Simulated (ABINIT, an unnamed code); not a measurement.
# TaAlO4 (Cmmm): bands and cutoff in G0W0 with ABINIT

Wanted: a converged G0W0 gap of TaAlO4 (Cmmm), or an estimate of the limit.

Method: LDA and many-body steps on it, plane waves, in ABINIT 10.8.3.

### Step 1. Set-up

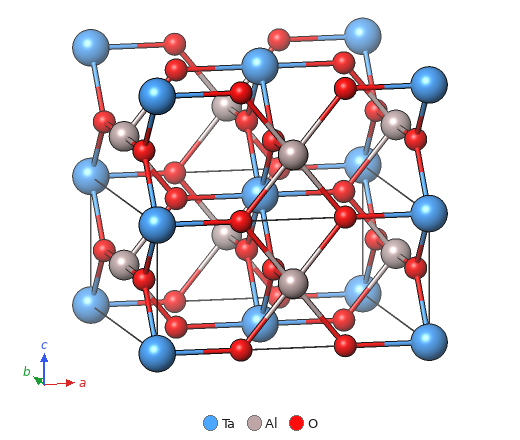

Start, viewed slightly off an axis; tantalum blue, aluminium light grey, oxygen red. 1×1×2 cells are drawn. This picture shows the conventional cell, with its axes. Some periodic images of atoms are drawn too.

The cell and positions are those that the Materials Project relaxed with its own functionals (PBE, PBE+U or r2SCAN), kept fixed. Spin-orbit coupling is left out unless a step names it.

### Step 2. Empty states on the mesh, 2×2×4 mesh, 131 bands

This step: ABINIT 10.8.3; DFT, LDA, plane waves, norm-conserving pseudopotentials.

The sums over transitions need many empty states on a uniform mesh; this step solves for them.

Input file run.abi:

```
acell 3*1.0 Angstrom
rprim 
  3.224356000000 -3.279989000000 0.000000000000
  3.224356000000 3.279989000000 0.000000000000
  0.000000000000 0.000000000000 3.013948000000
ntypat 3
znucl 73 13 8
natom 6
typat 1 2 3 3 3 3
xred 
  0.000000000000 0.000000000000 0.000000000000
  0.500000000000 0.500000000000 0.500000000000
  0.691802000000 0.691802000000 0.000000000000
  0.798437000000 0.201563000000 0.500000000000
  0.201563000000 0.798437000000 0.500000000000
  0.308198000000 0.308198000000 0.000000000000
pp_dirpath "pseudos"
pseudos "Ta.upf, Al.upf, O.upf"
ecut 36
ngkpt 2 2 4
nshiftk 1
shiftk 0 0 0
kptopt 1
chksymbreak 0
irdden 1
istwfk *1
nband 131
prtvol 0
optdriver 6
gwr_task "HDIAGO"
paral_kgb 0
occopt 1
indata_prefix "in"
outdata_prefix "out"
tmpdata_prefix "tmp"
```

The run is started by

```console
$ OMP_NUM_THREADS=1 mpirun -n 4 abinit run.abi > log
```

The program printed:

```text
.Version 10.8.3 of ABINIT. v10.8.2 released Aug 2026.

 Symmetries : space group Cm m m (# 65); Bravais oC (1-face-center ortho.)
[... echo of the input left out ...]
== DATASET  1 ==================================================================
-   mpi_nproc: 4, omp_nthreads: 1 (-1 if OMP is not activated)

--- !DatasetInfo
iteration_state: {dtset: 1, }
dimensions: {natom: 6, nkpt: 9, mband: 131, nsppol: 1, nspinor: 1, nspden: 1, mpw: 4468, }
cutoff_energies: {ecut:  36.0, pawecutdg:  -1.0, }
[...]
Direct band gap semiconductor
 Fundamental gap:     1.715 (eV)
   VBM:     5.606 (eV) at k: [ 0.0000E+00,  0.0000E+00,  0.0000E+00]
   CBM:     7.321 (eV) at k: [ 0.0000E+00,  0.0000E+00,  0.0000E+00]
 Direct gap:         1.715 (eV) at k: [ 0.0000E+00,  0.0000E+00,  0.0000E+00]

== END DATASET(S) ==============================================================
================================================================================

 -outvars: echo values of variables after computation  --------
           etotal      0.0000000000E+00
            nband         131
             nkpt           9
          spgroup          65
 [... the other variables as echoed above ...]

 Calculation completed.
```

The job ended after 2.2 min (4 MPI ranks of Intel Xeon Platinum 8488C (Sapphire Rapids), shared host; peak memory 4.5 GiB; 8.9 min of CPU time).

This step gave:

```yaml
gap: 1.715 eV
k_of_the_valence_top: 0, 0, 0
k_of_the_conduction_bottom: 0, 0, 0
least_direct_gap: 1.715 eV
k_points_computed: 9
lowest_point_of_the_top_converged_band_above_the_valence_top: 69.2128 eV
```

On this mesh the gap is 1.715 eV.

The density comes from a self-consistent run that is not shown.

### Step 3. Screening, 2×2×4 mesh, 32 bands, screening to 62.6 eV

The RPA dielectric matrix is built and inverted for each q.

This step: RPA screening on LDA, plane waves, norm-conserving pseudopotentials.

Changes to run.abi since step 2:

```diff
@@ -24,10 +24,11 @@
 chksymbreak 0
-irdden 1
 istwfk *1
-nband 131
-prtvol 0
-optdriver 6
-gwr_task "HDIAGO"
-paral_kgb 0
 occopt 1
+irdwfk 1
+optdriver 3
+nband 32
+ecuteps 2.3
+inclvkb 2
+awtr 1
+symchi 1
 indata_prefix "in"
```

The program printed:

```text
.Version 10.8.3 of ABINIT. v10.8.2 released Aug 2026.

 Symmetries : space group Cm m m (# 65); Bravais oC (1-face-center ortho.)
[... echo of the input left out ...]
== DATASET  1 ==================================================================
-   mpi_nproc: 4, omp_nthreads: 1 (-1 if OMP is not activated)

--- !DatasetInfo
iteration_state: {dtset: 1, }
dimensions: {natom: 6, nkpt: 9, mband: 32, nsppol: 1, nspinor: 1, nspden: 1, mpw: 4468, }
cutoff_energies: {ecut:  36.0, pawecutdg:  -1.0, }
electrons: {nelect:   4.00000000E+01, charge:   0.00000000E+00, occopt:   1.00000000E+00, tsmear:   1.00000000E-02, }

 SCREENING: Calculation of the susceptibility and dielectric matrices

 Based on a program developped by R.W. Godby, V. Olevano, G. Onida, and L. Reining.
 Incorporated in ABINIT by V. Olevano, G.-M. Rignanese, and M. Torrent.
.Using double precision arithmetic ; gwpc =  8

[... cell and pseudopotentials left out ...]
--------------------------------------------------------------------------------

 ==== K-mesh for the wavefunctions ====
 Number of points in the irreducible wedge :     9
[... list of points left out ...]
 Together with  8 symmetry operations and time-reversal symmetry
 yields    16 points in the full Brillouin Zone.

 ==== Q-mesh for the screening function ====
 Number of points in the irreducible wedge :     9
[... list of points left out ...]
 Together with  8 symmetry operations and time-reversal symmetry
 yields    16 points in the full Brillouin Zone.

 setmesh: FFT mesh size selected  =    30x   30x   20
          total number of points  =        18000

 vcoul_init : cutoff-mode = AUXILIARY_FUNCTION
 q-points for optical limit:   1
     1)      0.000010    0.000020    0.000030

- screening: taking advantage of time-reversal symmetry
- Maximum band index for partially occupied states nbvw = 20
- Remaining bands to be divided among processors   nbcw = 12
- Number of bands treated by each node ~3

 Number of electrons calculated from density =   40.0000; Expected =   40.0000
 average of density, n =  0.092978
 r_s =    1.3693
 omega_plasma =   29.4135 [eV]

 calculating chi0 at frequencies [eV] :
  1    0.000000E+00    0.000000E+00
  2    0.000000E+00    2.941350E+01

--------------------------------------------------------------------------------
  q-point number  1        q = ( 0.000000, 0.000000, 0.000000) [r.l.u.]
--------------------------------------------------------------------------------
[... chi0 elements left out ...]
 For q-point:  0.000010 0.000020 0.000030
  dielectric constant =   5.2529
  dielectric constant without local fields =   5.4848

  Average fulfillment of the sum rule on Im[epsilon] for q-point    1 :     19.60  [%]
[... wings left out ...]
  q-point number  2        q = ( 0.500000, 0.000000, 0.000000) [r.l.u.]
--------------------------------------------------------------------------------
[... chi0 elements left out ...]
  Average fulfillment of the sum rule on Im[epsilon] for q-point    2 :     30.97  [%]

 [... 7 further q-points ...]
```

Run time: 5.8 s. Hardware: 4 MPI ranks; peak memory 0.73 GiB.

This step gave:

```yaml
eps_infinity_with_local_fields_on_this_mesh_along_the_program_s_q_direction: 5.253
the_same_without_local_fields: 5.485
plasma_frequency: 29.41 eV
plane_waves_in_the_screening_matrix: 67
```

Local fields lower ε∞ by 4 %. On a Γ-centred mesh this coarse the value itself is usually too large, while a short band sum pulls it down.

### Step 4. 32 bands, 62.6 eV

The self-energy is evaluated for the states that the input lists, and the levels follow from it, in one-shot runs by the linearised quasiparticle equation.

This step: G0W0 on LDA, plane waves, norm-conserving pseudopotentials.

Changes to run.abi since step 3:

```diff
@@ -27,8 +27,15 @@
 irdwfk 1
-optdriver 3
+optdriver 4
 nband 32
+gwcalctyp 0
+ecutsigx 36
+symsigma 1
+nkptgw 1
+kptgw 
+  0.0000000000 0.0000000000 0.0000000000
+bdgw 
+  19 22
 ecuteps 2.3
-inclvkb 2
-awtr 1
-symchi 1
+irdscr 1
+ppmodel 1
 indata_prefix "in"
```

The program printed:

```text
.Version 10.8.3 of ABINIT. v10.8.2 released Aug 2026.

 Symmetries : space group Cm m m (# 65); Bravais oC (1-face-center ortho.)
[... echo of the input left out ...]
== DATASET  1 ==================================================================
-   mpi_nproc: 4, omp_nthreads: 1 (-1 if OMP is not activated)

--- !DatasetInfo
iteration_state: {dtset: 1, }
dimensions: {natom: 6, nkpt: 9, mband: 32, nsppol: 1, nspinor: 1, nspden: 1, mpw: 4468, }
cutoff_energies: {ecut:  36.0, pawecutdg:  -1.0, }
electrons: {nelect:   4.00000000E+01, charge:   0.00000000E+00, occopt:   1.00000000E+00, tsmear:   1.00000000E-02, }

 SIGMA: Calculation of the GW corrections

 Based on a program developped by R.W. Godby, V. Olevano, G. Onida, and L. Reining.
 Incorporated in ABINIT by V. Olevano, G.-M. Rignanese, and M. Torrent.
.Using double precision arithmetic ; gwpc =  8

[... cell and pseudopotentials left out ...]
--------------------------------------------------------------------------------

 ==== K-mesh for the wavefunctions ====
 Number of points in the irreducible wedge :     9
[... list of points left out ...]
 Together with  8 symmetry operations and time-reversal symmetry
 yields    16 points in the full Brillouin Zone.

 ==== Q-mesh for screening function ====
 Number of points in the irreducible wedge :     9
[... list of points left out ...]
 Together with  8 symmetry operations and time-reversal symmetry
 yields    16 points in the full Brillouin Zone.

 vcoul_init : cutoff-mode = AUXILIARY_FUNCTION
 q-points for optical limit:   1
     1)      0.000010    0.000020    0.000030
 setmesh: FFT mesh size selected  =    48x   48x   32
          total number of points  =        73728

 Number of electrons calculated from density =   40.0000; Expected =   40.0000
 average of density, n =  0.092978
 r_s =    1.3693
 omega_plasma =   29.4135 [eV]

 === KS Band Gaps ===
  >>>> For spin  1
   Minimum direct gap =   1.7152 [eV], located at k-point      :   0.0000  0.0000  0.0000
   Fundamental gap    =   1.7152 [eV], Top of valence bands at :   0.0000  0.0000  0.0000
                                       Bottom of conduction at :   0.0000  0.0000  0.0000
 SIGMA fundamental parameters:
 PLASMON POLE MODEL  1
 number of plane-waves for SigmaX                 4431
 number of plane-waves for SigmaC and W             67
 number of plane-waves for wavefunctions          4431
 number of bands                                    32
 number of independent spin polarizations            1
 number of spinorial components                      1
 number of k-points in IBZ                           9
 number of q-points in IBZ                           9
 number of symmetry operations                       8
 number of k-points in BZ                           16
 number of q-points in BZ                           16
 number of frequencies for dSigma/dE                 9
 frequency step for dSigma/dE [eV]                0.25
 number of omega for Sigma on real axis              0
 max omega for Sigma on real axis  [eV]           0.00
 zcut for avoiding poles [eV]                     0.10

 EPSILON^-1 parameters (SCR file):
 dimension of the eps^-1 matrix on file             67
 dimension of the eps^-1 matrix used                67
 number of plane-waves for wavefunctions          4431
 number of bands                                    32
 number of q-points in IBZ                           9
 number of frequencies                               2
 number of real frequencies                          1
 number of imag frequencies                          1

 matrix elements of self-energy operator (all in [eV])

 Perturbative Calculation

--- !SelfEnergy_ee
iteration_state: {dtset: 1, }
kpoint     : [   0.000,    0.000,    0.000, ]
spin       : 1
KS_gap     :    1.715
QP_gap     :    4.299
Delta_QP_KS:    2.584
data: !SigmaeeData |
     Band     E0 <VxcDFT>   SigX SigC(E0)      Z dSigC/dE  Sig(E)    E-E0       E
       19   5.090 -20.555 -25.782   5.091   0.783  -0.277 -20.661  -0.106   4.984
       20   5.606 -20.128 -25.365   5.118   0.771  -0.296 -20.220  -0.092   5.514
       21   7.321 -15.462  -9.539  -2.897   0.824  -0.214 -12.970   2.492   9.813
       22   9.624 -17.052 -10.495  -3.117   0.814  -0.228 -14.251   2.801  12.425

== END DATASET(S) ==============================================================
================================================================================

 -outvars: echo values of variables after computation  --------
           etotal      0.0000000000E+00
            nband          32
             nkpt           9
          spgroup          65
 [... the other variables as echoed above ...]

 Calculation completed.
```

Elapsed: 3 s, on 4 MPI ranks; peak memory 0.51 GiB; 11 s of CPU time.

This step gave:

| Property | Result |
| --- | --- |
| G0W0 gap on the points computed | 4.299 eV |
| starting gap on the mesh | 1.715 eV |
| k of the valence top | 0, 0, 0 |
| k of the conduction bottom | 0, 0, 0 |
| Z at the valence top | 0.771 |
| Z at the conduction bottom | 0.824 |
| least direct G0W0 gap on the computed points | 4.299 eV |

The gap on the mesh goes from 1.72 eV to 4.30 eV, a correction of +2.58 eV.

### Step 5. Screening, 2×2×4 mesh, 62 bands, screening to 114.3 eV

This step: RPA screening on LDA, plane waves, norm-conserving pseudopotentials.

Changes to run.abi since step 4:

```diff
@@ -27,15 +27,8 @@
 irdwfk 1
-optdriver 4
-nband 32
-gwcalctyp 0
-ecutsigx 36
-symsigma 1
-nkptgw 1
-kptgw 
-  0.0000000000 0.0000000000 0.0000000000
-bdgw 
-  19 22
-ecuteps 2.3
-irdscr 1
-ppmodel 1
+optdriver 3
+nband 62
+ecuteps 4.2
+inclvkb 2
+awtr 1
+symchi 1
 indata_prefix "in"
```

The program printed:

```text
.Version 10.8.3 of ABINIT. v10.8.2 released Aug 2026.

 Symmetries : space group Cm m m (# 65); Bravais oC (1-face-center ortho.)
[... echo of the input left out ...]
== DATASET  1 ==================================================================
-   mpi_nproc: 4, omp_nthreads: 1 (-1 if OMP is not activated)

--- !DatasetInfo
iteration_state: {dtset: 1, }
dimensions: {natom: 6, nkpt: 9, mband: 62, nsppol: 1, nspinor: 1, nspden: 1, mpw: 4468, }
cutoff_energies: {ecut:  36.0, pawecutdg:  -1.0, }
electrons: {nelect:   4.00000000E+01, charge:   0.00000000E+00, occopt:   1.00000000E+00, tsmear:   1.00000000E-02, }

 SCREENING: Calculation of the susceptibility and dielectric matrices

 Based on a program developped by R.W. Godby, V. Olevano, G. Onida, and L. Reining.
 Incorporated in ABINIT by V. Olevano, G.-M. Rignanese, and M. Torrent.
.Using double precision arithmetic ; gwpc =  8

[... cell and pseudopotentials left out ...]
--------------------------------------------------------------------------------

 ==== K-mesh for the wavefunctions ====
 Number of points in the irreducible wedge :     9
[... list of points left out ...]
 Together with  8 symmetry operations and time-reversal symmetry
 yields    16 points in the full Brillouin Zone.

 ==== Q-mesh for the screening function ====
 Number of points in the irreducible wedge :     9
[... list of points left out ...]
 Together with  8 symmetry operations and time-reversal symmetry
 yields    16 points in the full Brillouin Zone.

 setmesh: FFT mesh size selected  =    32x   32x   24
          total number of points  =        24576

 vcoul_init : cutoff-mode = AUXILIARY_FUNCTION
 q-points for optical limit:   1
     1)      0.000010    0.000020    0.000030

- screening: taking advantage of time-reversal symmetry
- Maximum band index for partially occupied states nbvw = 20
- Remaining bands to be divided among processors   nbcw = 42
- Number of bands treated by each node ~10

 Number of electrons calculated from density =   40.0000; Expected =   40.0000
 average of density, n =  0.092978
 r_s =    1.3693
 omega_plasma =   29.4135 [eV]

 calculating chi0 at frequencies [eV] :
  1    0.000000E+00    0.000000E+00
  2    0.000000E+00    2.941350E+01

--------------------------------------------------------------------------------
  q-point number  1        q = ( 0.000000, 0.000000, 0.000000) [r.l.u.]
--------------------------------------------------------------------------------
[... chi0 elements left out ...]
 For q-point:  0.000010 0.000020 0.000030
  dielectric constant =   5.4632
  dielectric constant without local fields =   5.8556

  Average fulfillment of the sum rule on Im[epsilon] for q-point    1 :     43.72  [%]
[... wings left out ...]
  q-point number  2        q = ( 0.500000, 0.000000, 0.000000) [r.l.u.]
--------------------------------------------------------------------------------
[... chi0 elements left out ...]
  Average fulfillment of the sum rule on Im[epsilon] for q-point    2 :     56.78  [%]

 [... 7 further q-points ...]
```

Run time: 23 s. Hardware: 4 MPI ranks; peak memory 0.97 GiB.

Numbers from this step:

```yaml
eps_infinity_with_local_fields_on_this_mesh_along_the_program_s_q_direction: 5.463
the_same_without_local_fields: 5.856
plasma_frequency: 29.41 eV
plane_waves_in_the_screening_matrix: 181
```

(Part 1 of 2 ends here.)

[Paths, hosts, dates, memory and timing lines, banners, echoed tables and standing remarks are left out of the program output.]

[Logs are printed without paths, hosts, clocks, repeated set-up lines and the standing remarks that a program may print on its own settings, such as how far it seeks lower states.]

[Runs of the session that timed out or met a known fault of the program may be left out.]

[Hosts, paths, dates, database ids (printed as entryN), source tags and the programs' standing remarks are cut or masked in the printed files.]

[G0W0 gaps are taken among the corrected bands and points alone; a level outside them can change the order at an edge.]

[Where the unnamed code stands beside ABINIT at settings called matched, ABINIT's density can come from a denser mesh and the files from another edition; pairs whose starting gaps differed by over 0.03 eV were left out, so agreement reads better than it is.]
